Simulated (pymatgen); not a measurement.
# InCl: X-ray and neutron lines compared

InCl, orthorhombic, space group Cmcm (No. 63), a = 4.327 Å, b = 12.215 Å and c = 4.434 Å (computed by DFT). The two patterns below are simulations from the same structure, for Co Kα₁ radiation (1.7890 Å) and neutrons of 1.909 Å (without magnetic scattering). The axis d doesn’t depend on the wavelength, so lines of the same planes stand at the same place.

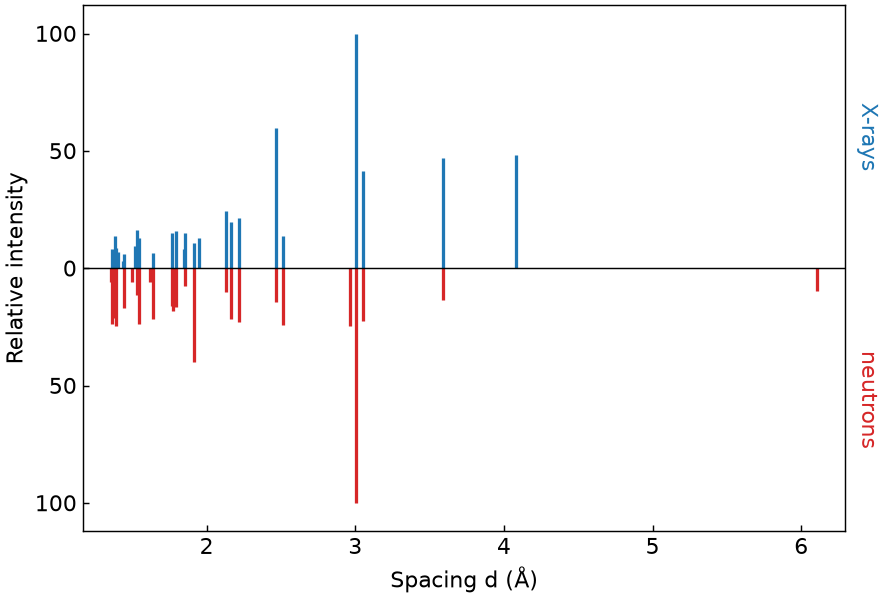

(111), at d = 3.002 Å, is the strongest line with both in the range shown. (151) goes from 11 % with X-rays to 40 % with neutrons. (131) goes from 60 % with X-rays to 14 % with neutrons. X-rays scatter from electrons, so In with 49 of them outweighs Cl with 17, and the atoms' scattering falls off towards small d. Neutrons scatter from nuclei, without such a fall-off, and with scattering lengths that have nothing to do with the number of electrons: 4.1 fm for In and 9.6 fm for Cl. The X-ray pattern was computed with the atoms at rest, the neutron pattern with B factors of 0.5 to 0.7 Å². Both patterns are scaled to their strongest line in the range shown, and some weak lines are left out. Whether InCl takes this structure at room conditions isn't tested here.

Measured cost of the runs behind these results (pymatgen, InCl), all on 1 thread of Arm Neoverse V1, shared host:

| run | wall time |
| --- | --- |
| X-ray powder pattern | 1.5 s |
| neutron powder pattern | 1.5 s |
